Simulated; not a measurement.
Geometry relaxation of H$_{2}$O

System: H$_{2}$O.
Method: RKS PBE0-D4/def2-TZVP.

Figures and captions count atoms from 1; the log counts them from 0 in places.

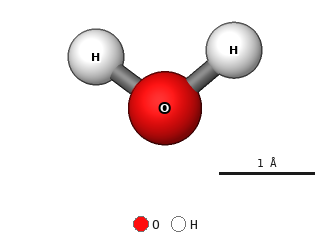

Figure 1. The structure as given in the input (ball-and-stick view, seen at a tilt). Bond lengths as drawn: H–O 0.96 Å.

**The input**
```yaml
crystal:
  periodic: [false, false, false]
  atoms:
    - {symbol: O, position_ang: [0.189028, -0.246807, -1.415787]}
    - {symbol: H, position_ang: [0.378821, 0.641425, -1.729886]}
    - {symbol: H, position_ang: [-0.713896, -0.429664, -1.689512]}
basis:
  gaussian: {orbitals: def2-TZVP}
hamiltonian: {xc: pbe0, dispersion: d4}
relax: {f_tol: 0.005, max_steps: 200}
```

Command:
```bash
dft run in.yaml --threads 4 --pin off --events-out ev --progress --plain --max-ram 9574MiB
```

**What the program printed**
```
Functional definition: PBE0
  name "PBE0"
  cite "Adamo & Barone, J. Chem. Phys. 110, 6158 (1999) doi:10.1063/1.478522"
  cite "Perdew, Burke & Ernzerhof, Phys. Rev. Lett. 77, 3865 (1996) doi:10.1103/PhysRevLett.77.3865"
  parent pbe
  parameter a = 0.25
  parameter kappa = 0.804
  parameter beta = 0.06672455060314922
  exchange = (1 - a)*pbe_x(kappa = kappa, mu = beta*pi^2/3) + a*exact_x
  correlation = pbe_c(beta = beta)
239 factors; their error is unknown
mean field evaluation 1: about -2074.4217 eV, gradient 5.0e1 eV
mean field evaluation 2: about -2069.6112 eV, gradient 7.2e1 eV
mean field evaluation 4: about -2078.3291 eV, gradient 1.6e-1 eV
mean field evaluation 8: about -2078.3327 eV, gradient 2.6e-1 eV
mean field -2078.33275081 eV, -76.3773198479 hartree, gradient 1.2e-5 eV, S^2 0.000000; 0 other end points of the search recorded, 0 dependent functions left out
the calculation of the forces begins
reference -2078.33276483 eV, -76.3773203630 hartree; 5, 5 occupied and 38, 38 virtual orbitals, 239 factors
relax step   1: F+E_penalty+E_count = -2078.33700817 eV  Δ(F+E_penalty+E_count) = +0.000e0 eV  max|allowed force component| = 8.365e-2 eV/Å  Δτ_max = 0.0000 Å  (23 SCF iters, accepted)
these checks for a lower state are left out or cut short: starts, cluster_reference, orbital_swaps, neighbouring_geometries, increment
239 factors; their error is unknown
mean field evaluation 16: about -2078.3293 eV, gradient 3.0e-1 eV
mean field -2078.33303010 eV, -76.3773301115 hartree, gradient 1.2e-5 eV, S^2 0.000000; 0 other end points of the search recorded, 0 dependent functions left out
the calculation of the forces begins
reference -2078.33304410 eV, -76.3773306259 hartree; 5, 5 occupied and 38, 38 virtual orbitals, 239 factors
relax step   2: F+E_penalty+E_count = -2078.33728480 eV  Δ(F+E_penalty+E_count) = -2.766e-4 eV  max|allowed force component| = 2.198e-2 eV/Å  Δτ_max = 0.0023 Å  (27 SCF iters, accepted)
these checks for a lower state are left out or cut short: starts, cluster_reference, orbital_swaps, neighbouring_geometries, increment
239 factors; their error is unknown
mean field -2078.33307426 eV, -76.3773317345 hartree, gradient 1.2e-5 eV, S^2 0.000000; 0 other end points of the search recorded, 0 dependent functions left out
the calculation of the forces begins
reference -2078.33308826 eV, -76.3773322489 hartree; 5, 5 occupied and 38, 38 virtual orbitals, 239 factors
relax step   3: F+E_penalty+E_count = -2078.33732923 eV  Δ(F+E_penalty+E_count) = -4.443e-5 eV  max|allowed force component| = 9.217e-3 eV/Å  Δτ_max = 0.0013 Å  (27 SCF iters, accepted)
these checks for a lower state are left out or cut short: starts, cluster_reference, orbital_swaps, neighbouring_geometries, increment
239 factors; their error is unknown
mean field evaluation 32: about -2078.3294 eV, gradient 2.6e-1 eV
mean field -2078.33306376 eV, -76.3773313485 hartree, gradient 1.2e-5 eV, S^2 0.000000; 0 other end points of the search recorded, 0 dependent functions left out
the calculation of the forces begins
reference -2078.33307778 eV, -76.3773318637 hartree; 5, 5 occupied and 38, 38 virtual orbitals, 239 factors
relax step   4: F+E_penalty+E_count = -2078.33732130 eV  Δ(F+E_penalty+E_count) = +7.929e-6 eV  max|allowed force component| = 2.004e-2 eV/Å  Δτ_max = 0.0008 Å  (26 SCF iters, rejected (line search))
these checks for a lower state are left out or cut short: starts, cluster_reference, orbital_swaps, neighbouring_geometries, increment
239 factors; their error is unknown
mean field -2078.33307681 eV, -76.3773318281 hartree, gradient 1.2e-5 eV, S^2 0.000000; 0 other end points of the search recorded, 0 dependent functions left out
the calculation of the forces begins
reference -2078.33309082 eV, -76.3773323427 hartree; 5, 5 occupied and 38, 38 virtual orbitals, 239 factors
relax step   5: F+E_penalty+E_count = -2078.33733263 eV  Δ(F+E_penalty+E_count) = -3.401e-6 eV  max|allowed force component| = 2.161e-5 eV/Å  Δτ_max = 0.0003 Å  (27 SCF iters, accepted)
239 factors; their error is unknown
mean field evaluation 64: about -2078.3331 eV, gradient 1.6e-3 eV
```

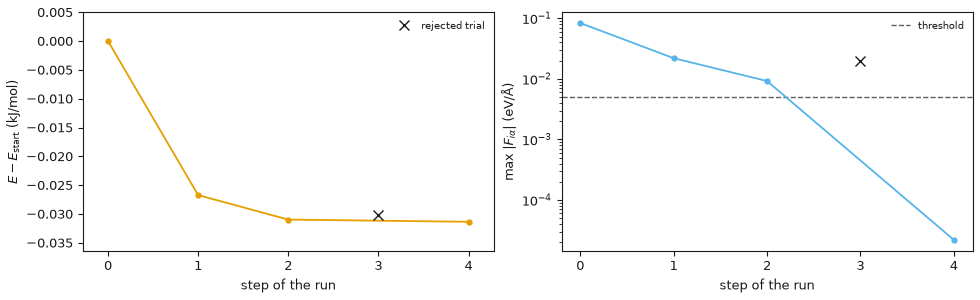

Figure 2. Progress of the relaxation, step by step (the first geometry is step 0 here and step 1 in the log). No atom moves by more than 0.005 Å after the best rigid fit. The energy falls by 0.03 kJ/mol in 4 geometry steps. Largest force component: 0.084 eV/Å at the start, under 0.0001 eV/Å at the end. The line search rejected the trial step at point 3 (counted from 0) and went back.

```
mean field -2078.33307681 eV, -76.3773318281 hartree, gradient 1.2e-5 eV, S^2 0.000000; 1 other end points of the search recorded, 0 dependent functions left out
the calculation of the forces begins
reference -2078.33309082 eV, -76.3773323427 hartree; 5, 5 occupied and 38, 38 virtual orbitals, 239 factors
Total energy: -2078.33734664 eV, -76.3774887413 hartree
Atom 0 at     0.190047    -0.247815    -1.414947 Å, force     0.000015    -0.000015     0.000012 eV/Å
Atom 1 at     0.375626     0.639296    -1.730207 Å, force    -0.000022    -0.000006    -0.000006 eV/Å
Atom 2 at    -0.711719    -0.426527    -1.690031 Å, force     0.000007     0.000021    -0.000007 eV/Å
Dipole moment:    -0.264079     0.261206    -0.217676 e Å
```

**Trajectory as extended XYZ (Å, eV, eV/Å), 5 frames, from step=1 to step=5**
```
3
Properties=species:S:1:pos:R:3:forces:R:3 step=1 energy=-2078.33701
O     0.1890   -0.2468   -1.4158   -0.0250   0.0247  -0.0206
H     0.3788    0.6414   -1.7299   -0.0587  -0.0821   0.0129
H    -0.7139   -0.4297   -1.6895    0.0836   0.0574   0.0077
3
Properties=species:S:1:pos:R:3:forces:R:3 step=2 energy=-2078.33729
O     0.1894   -0.2471   -1.4155    0.0095  -0.0094   0.0078
H     0.3770    0.6400   -1.7300   -0.0220  -0.0122  -0.0033
H    -0.7124   -0.4279   -1.6897    0.0125   0.0216  -0.0046
3
Properties=species:S:1:pos:R:3:forces:R:3 step=3 energy=-2078.33733
O     0.1898   -0.2476   -1.4151    0.0092  -0.0091   0.0076
H     0.3759    0.6393   -1.7301   -0.0028   0.0063  -0.0039
H    -0.7118   -0.4268   -1.6899   -0.0064   0.0028  -0.0037
3
Properties=species:S:1:pos:R:3:forces:R:3 step=4 energy=-2078.33732 accepted=F
O     0.1903   -0.2481   -1.4147   -0.0194   0.0192  -0.0160
H     0.3755    0.6394   -1.7303   -0.0006  -0.0197   0.0084
H    -0.7119   -0.4264   -1.6902    0.0200   0.0005   0.0076
3
Properties=species:S:1:pos:R:3:forces:R:3 step=5 energy=-2078.33733
O     0.1900   -0.2478   -1.4149    0.0000   0.0000   0.0000
H     0.3756    0.6393   -1.7302    0.0000   0.0000   0.0000
H    -0.7117   -0.4265   -1.6900    0.0000   0.0000   0.0000
```

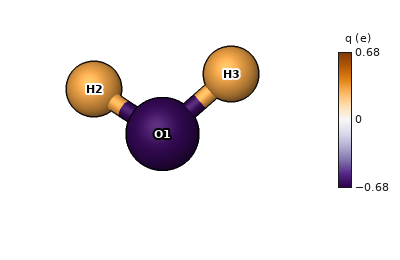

Figure 3. Mulliken charges, as the colour of each atom (ball-and-stick view, seen at an oblique angle; atoms are numbered from 1 in the order of the input; Mulliken charges depend strongly on the basis). By element: O −0.65 and H +0.32 e.

**Summary**

- outcome: converged
- total energy: −2078.3373 eV
- mean-field energy: −2078.3331 eV
- dispersion energy: −0.0043 eV
- SCF solution under orbital rotations: stable
- largest force (length of the vector) at the end: under 0.001 eV/Å
- dipole moment: 2.07 D
- hardware: 4 threads of Intel Xeon @ 2.50GHz, 31 GiB of memory available, shared host
- wall time: 0.95 s (CPU time 2.6 s)
- peak memory: 0.42 GiB
